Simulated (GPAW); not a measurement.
# Quasiparticle gap of Na2S (Fm-3m) in GPAW, part 2 of 2

Wanted: ground state, empty states, screening and self-energy for Na2S (Fm-3m).

GPAW 26.7.0; PBE and many-body steps on it, plane waves. Known limits of the many-body steps: not at the basis limit.

So far. Step 3 (Bands along the symmetry lines): The gap is 2.490 eV, as in the run before at this level. Step 4 (Empty states on the mesh, 4×4×4 mesh, 123 bands): On this mesh the gap is 2.490 eV.

The database entry behind the starting cell differs from later determinations by our own check (about 0.15 % long), so it need not match the best structure at ambient conditions.

**5. Screening and self-energy, 4×4×4 mesh, 113 bands, screening to 80 eV**

G0W0 replaces the xc potential by the self-energy, built once from these orbitals. Only a window of levels is corrected, while the sums run over the empty bands that the input names.

This step: G0W0 on PBE, plane waves, PAW.

run.py

```python
import json
import numpy as np
from gpaw.mpi import world
from gpaw.response.g0w0 import G0W0

gw = G0W0('full.gpw',
    filename='gw',
    kpts=[0],
    bands=(8, 12),
    ecut=80,
    nbands=113,
    integrate_gamma='WS',
    ppa=True)
gw.calculate()
res = {mode: {k: v for k, v in r.items() if k != 'sigma_eskwn'}
       for mode, r in gw.all_results.items()}

if world.rank == 0:
    with open('result.json', 'w') as f:
        json.dump(res, f, default=lambda x: x.tolist())
```

Run with:

```console
$ mpirun -n 4 gpaw python run.py
```

Numbers of over 12 decimals in the logs are rounded to 6 here.

Log:

```text
Using integrator: PointIntegrator
FrequencyGridDescriptor(from 0.000+0.000j to 0.000+27.211j eV, 2 points)
Nonperiodic BCs:  [False False False]
Using integrator: PointIntegrator
FrequencyGridDescriptor(from 0.000+0.000j to 0.000+27.211j eV, 2 points)
Nonperiodic BCs:  [False False False]
  ___  _ _ _
 |   || | | |
 | | || | | |
 |__ ||_____|
 |___|

BZ k-points: Symmetries present (total): 48

  [... matrices ...]
64 k-points: 4 x 4 x 4 Monkhorst-Pack grid + [1/8,1/8,1/8]
8 k-points in the irreducible part of the Brillouin zone
       k-points in crystal coordinates                weights
   0:     0.00000000    0.00000000    0.00000000          1/64
   1:     0.25000000    0.25000000    0.00000000          6/64
   2:     0.25000000    0.25000000    0.25000000          8/64
   3:     0.50000000    0.25000000   -0.25000000          6/64
   4:     0.50000000    0.25000000    0.25000000         12/64
   5:     0.50000000    0.50000000    0.00000000          3/64
   6:     0.50000000    0.50000000    0.25000000         24/64
   7:     0.50000000    0.50000000    0.50000000          4/64

Distributing spins, k-points and bands (1 x 1 x 4) over 4 processes
Number of blocks: 1

Quasi particle states:
k-points (IBZ indices): [0]
Band range: (8, 12)
  [... matrices ...]
Computational parameters:
Plane wave cut-off: 80 eV
Number of bands: 113
Coulomb cutoff: None
Broadening: 0.1 eV

fxc modes: GW
Kernel: RPA
Using Godby-Needs plasmon-pole approximation:
  Fitting energy: i*E0, E0 = 1.000 Hartree
Summing all q:

Calculating screened Coulomb potential
No Coulomb truncation
FrequencyGridDescriptor(from 0.000+0.000j to 0.000+27.211j eV, 2 points)
Removing empty qpoint cache files...

Calculating chi0 body with:
    Ground state adapter containing:
    Number of spins: 1
    Number of kpoints: 64
    Number of irreducible kpoints: 8
    Number of completely occupied states: 10
    Number of partially occupied states: 10
    Occupied states memory: 2.109375 M / cpu

    Linear response parametrization:
    q_c: [0.0, 0.0, 0.0]
    Number of frequency points: 2
    Planewave cutoff: 80.0
    Number of bands: 113
    Number of planewaves: 113
    Broadening (eta): 1e-06
    comm.size: 4
    kncomm.size: 4
    blockcomm.size: 1

    Memory estimate of potentially large arrays:
        chi0_wGG: 0.389679 M / cpu
Integrating chi0 body.

Symmetries of q_c:
    Direct symmetries (Uq -> q): 48
    Indirect symmetries (TUq -> q): 0
In total 48 allowed symmetries.

  [... matrices ...]
8 groups of equivalent kpoints. 87.5% reduction.

Integral kind: response function
Integrating chi0 head and wings.

Symmetries of q_c:
    Direct symmetries (Uq -> q): 48
    Indirect symmetries (TUq -> q): 0
In total 48 allowed symmetries.

  [... matrices ...]
8 groups of equivalent kpoints. 87.5% reduction.

Integral kind: response function wings

Calculating chi0 body with:
    Ground state adapter containing:
    Number of spins: 1
    Number of kpoints: 64
    Number of irreducible kpoints: 8
    Number of completely occupied states: 10
    Number of partially occupied states: 10
    Occupied states memory: 2.109375 M / cpu

    Linear response parametrization:
[... the further q-points ...]

Results:
f:      Occupation numbers
eps:     KS-eigenvalues [eV]
vxc:     KS vxc [eV]
exx:     Exact exchange [eV]
sigma:   Self-energies [eV]
dsigma:  Self-energy derivatives
Z:       Renormalization factors
qp:      QP-energies [eV]

k-point 0 (0): (0.000, 0.000, 0.000)                GW
band       f     eps     vxc     exx   sigma  dsigma       Z      qp
                                                                   GW
   8   1.000   0.267 -13.995 -17.273   1.852  -0.286   0.778  -0.841
   9   1.000   0.267 -13.995 -17.273   1.852  -0.286   0.778  -0.841
  10   0.000   2.757  -8.303  -4.961  -2.838  -0.200   0.834   3.177
  11   0.000   7.994  -9.177  -4.697  -3.424  -0.207   0.829   8.868
```

Run time: 35 s. Hardware: 4 MPI ranks of Arm Neoverse V1, shared host; peak memory 1.1 GiB.

Numbers from this step:

```yaml
g0w0_gap_on_the_points_computed: 4.019 eV
least_direct_g0w0_gap_on_the_computed_points: 4.019 eV
z_at_the_valence_top: 0.7776
z_at_the_conduction_bottom: 0.8335
starting_gap_on_the_mesh: 2.490 eV
k_of_the_valence_top: 0, 0, 0
k_of_the_conduction_bottom: 0, 0, 0
```

The gap on the mesh goes from 2.49 eV to 4.02 eV, a correction of +1.53 eV.

Limits: finite bands, cutoff and mesh. v1 is the top filled band, c1 the lowest empty one. The levels before and after the correction (eV, zero at the valence-band top of each column):

|  | conduction bottom | valence top |
| --- | --- | --- |
| Kohn-Sham | 2.49 | 0.00 |
| G0W0 | 4.02 | 0.00 |

|  | level | energy (eV) |
| --- | --- | --- |
| Kohn-Sham | Γ v2-v1 | 0.000 |
| Kohn-Sham | Γ c1 | 2.490 |
| Kohn-Sham | Γ c2 | 7.726 |
| G0W0 | Γ v2-v1 | 0.000 |
| G0W0 | Γ c1 | 4.019 |
| G0W0 | Γ c2 | 9.709 |

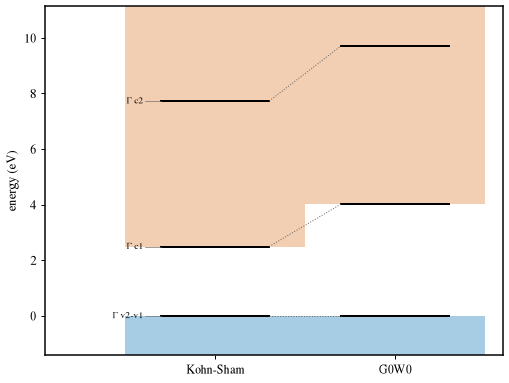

Levels before and after the correction. Shaded: valence and conduction bands.

**6. Where the time went**

Times are wall times on 4 MPI ranks of Arm Neoverse V1, shared host, good to a factor of about two.

| step | time | share | memory (GiB) |
| --- | --- | --- | --- |
| ground state | 7.6 s | 10 % | 0.64 |
| bands along the symmetry lines | 12 s | 16 % | 0.69 |
| empty states on the mesh | 21 s | 28 % | 1.4 |
| screening and self-energy | 35 s | 46 % | 1.1 |

**7. What came out**

| Property | Result |
| --- | --- |
| PBE gap | 2.49 eV, direct |
| G0W0 gap on the mesh | 4.02 eV |
| GW settings | 4×4×4 mesh, 113 bands, screening to 80 eV, Godby-Needs plasmon pole |
| known limits | not at the basis limit |

G0W0 moves the gap on the mesh from 2.49 eV to 4.02 eV (+1.53 eV), with Z of 0.78 and 0.83 at the edges. Only 1 of the mesh's irreducible points was corrected, so a valley elsewhere could overtake. The dearest step here is «screening and self-energy». Bands and cutoff are finite, so the gap is not at the basis limit. The miss can reach some tenths of an eV and take either sign; the mesh is an error of its own. These stock PAW sets were not made for GW. In the G0W0 run levels were corrected at 1 k point alone, so a gap called «on the mesh» is the least over those, and an edge elsewhere would be missed.

[Paths, hosts, dates, memory and timing lines, banners, echoed tables and standing remarks are left out of the program output.]

[Logs are printed without paths, hosts, clocks, repeated set-up lines and the standing remarks that a program may print on its own settings, such as how far it seeks lower states.]

[Runs of the session that timed out or met a known fault of the program may be left out.]

[Hosts, paths, dates, database ids (printed as entryN), source tags and the programs' standing remarks are cut or masked in the printed files.]
